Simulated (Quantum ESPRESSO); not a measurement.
Computed O K edges (Quantum ESPRESSO XSpectra, PBEsol (with +U on some cations), excited-electron core hole (neutral cell), supercells with 5.1 to 6.6 Å between holes, Lorentzian half width 0.4 eV up to 4 eV, rising linearly to 1.75 eV at 25 eV (folded afterwards from narrower runs), without spin-orbit coupling) of these absorbers are given in random order:
A. LiTiO2 (I4_1/amd): 1 Ti at 2.02 Å, 2 Li at 2.02 Å, 2 Ti at 2.02 to 2.10 Å and 1 Li at 2.11 Å (distorted octahedral, site symmetry 2mm)
B. SrMoO3 (Pm-3m): 2 Mo at 2.04 Å (linear, site symmetry 4/mmm)
C. IrO3 (Pm-3m): 2 Ir at 1.90 Å (linear, site symmetry 4/mmm)

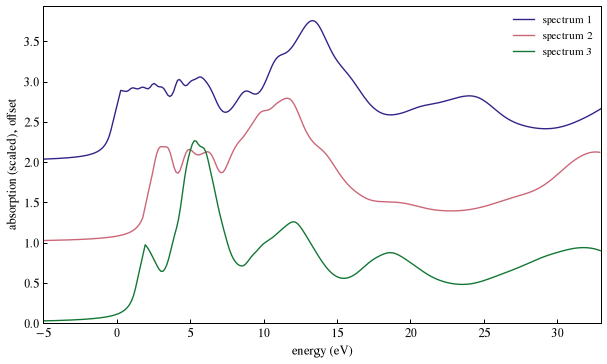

Energy from 526.2 eV of photon energy (total-energy differences, less 8.9 eV, the free-atom term for the hole's spin); mean of 1 over the first 20 eV. In the free atom PBEsol prices this hole about 2 eV below PBE, which is itself good to a few eV.

**Question.** Which spectrum belongs to which crystal?

Spectrum 1 is C (rising edge 526.2 eV, maxima 2.5 eV (0.98), 5.6 eV (1.06) and 13.4 eV (1.76) above its zero). Spectrum 2 is A (rising edge 528.4 eV, maxima 0.8 eV (1.19) and 9.5 eV (1.79) above its zero). Spectrum 3 is B (rising edge 527.8 eV, maxima 0.3 eV (0.98), 3.6 eV (2.27) and 10.4 eV (1.26) above its zero). After the best relative shift (up to 4 eV allowed) the most alike pair, IrO3 (Pm-3m) and LiTiO2 (I4_1/amd), differs by 37 % r.m.s., the least alike, IrO3 (Pm-3m) and SrMoO3 (Pm-3m), by 49 %. Between 0 and 20 eV on the axis shown, these two part most near 5.4 eV, where SrMoO3 (Pm-3m) is higher by 1.2. The rising edges span 2.2 eV, lowest for IrO3 (Pm-3m).

 Lifetime broadening is put in by hand, and intensities beyond about 20 eV depend on it. An odd electron count makes a spin-paired run metallic (right for a metal, not for a magnetic or distorted insulator) in IrO3 (Pm-3m). No gap over 0.35 eV is found on the unit cell's mesh (right for a metal, a fault of the functional for a small-gap or correlated insulator) in LiTiO2 (I4_1/amd), SrMoO3 (Pm-3m) and IrO3 (Pm-3m). Some cells keep the holes under 6.5 Å apart, so shapes are probably not fully converged. The structures are entries of the Materials Project (computed), used as given.

Wall times in the study that this comes from, which may hold more runs than are used here, on shared hosts:

| program | run | level | formula | atoms | k-mesh | cutoff | core hole | hardware | runs | wall time |
| --- | --- | --- | --- | --- | --- | --- | --- | --- | --- | --- |
| Quantum ESPRESSO's pw.x | SCF | PBEsol | IrO3 | 4 | 7×7×7 | 50 Ry | – | 4 MPI ranks of Arm Neoverse V1 | 1 | 20 s |
| Quantum ESPRESSO's pw.x | SCF | PBEsol | IrO3 | 16 | 5×5×5 | 50 Ry | various | 4 MPI ranks of Arm Neoverse V1 | 2 | 84 s to 3 min each |
| Quantum ESPRESSO's ld1.x | pseudopotential | PBEsol | IrO3 | 16 | – | – | XCH | 1 thread of Arm Neoverse V1 | 1 | 0.66 s |
| Quantum ESPRESSO's xspectra.x | absorption spectrum | PBEsol | IrO3 | 16 | 6×6×6 | 50 Ry | XCH | 4 MPI ranks of Arm Neoverse V1 | 1 | 7.4 min |
| Quantum ESPRESSO's pw.x | SCF | PBEsol | SrMoO3 | 5 | 7×7×7 | 50 Ry | – | 4 MPI ranks of Intel Xeon Platinum 8259CL at 2.50GHz (Skylake/Cascade Lake) | 1 | 33 s |
| Quantum ESPRESSO's pw.x | SCF | PBEsol | SrMoO3 | 10 | 6×6×6 | 50 Ry | various | 4 MPI ranks of Intel Xeon Platinum 8259CL at 2.50GHz (Skylake/Cascade Lake) | 2 | 73 s to 1.7 min each |
| Quantum ESPRESSO's ld1.x | pseudopotential | PBEsol | SrMoO3 | 10 | – | – | XCH | 1 thread of Intel Xeon Platinum 8259CL at 2.50GHz (Skylake/Cascade Lake) | 1 | 0.86 s |
| Quantum ESPRESSO's xspectra.x | absorption spectrum | PBEsol | SrMoO3 | 10 | 7×7×7 | 50 Ry | XCH | 4 MPI ranks of Intel Xeon Platinum 8259CL at 2.50GHz (Skylake/Cascade Lake) | 1 | 8.1 min |
| Quantum ESPRESSO's pw.x | SCF | PBEsol+U | LiTiO2 | 8 | 9×9×9 | 52 Ry | – | 4 MPI ranks of Intel Xeon 6975P-C (Granite Rapids) | 1 | 2.4 min |
| Quantum ESPRESSO's pw.x | SCF | PBEsol+U | LiTiO2 | 16 | 5×5×5 | 52 Ry | various | 4 MPI ranks of Intel Xeon 6975P-C (Granite Rapids) | 3 | 1.7 to 2.3 min each |
| Quantum ESPRESSO's ld1.x | pseudopotential | PBEsol+U | LiTiO2 | 16 | – | – | XCH | 1 thread of Intel Xeon 6975P-C (Granite Rapids) | 1 | 0.92 s |
| Quantum ESPRESSO's xspectra.x | absorption spectrum | PBEsol+U | LiTiO2 | 16 | 6×6×5 | 52 Ry | XCH | 4 MPI ranks of Intel Xeon 6975P-C (Granite Rapids) | 1 | 5.6 min |

Each time is that of one step. Some steps read the files of earlier runs, which need not all be listed here.

[Hosts, paths, dates, database ids (printed as entryN), source tags and the programs' standing remarks are cut or masked in the printed files.]

[This study's Quantum ESPRESSO runs used version 7.5.]
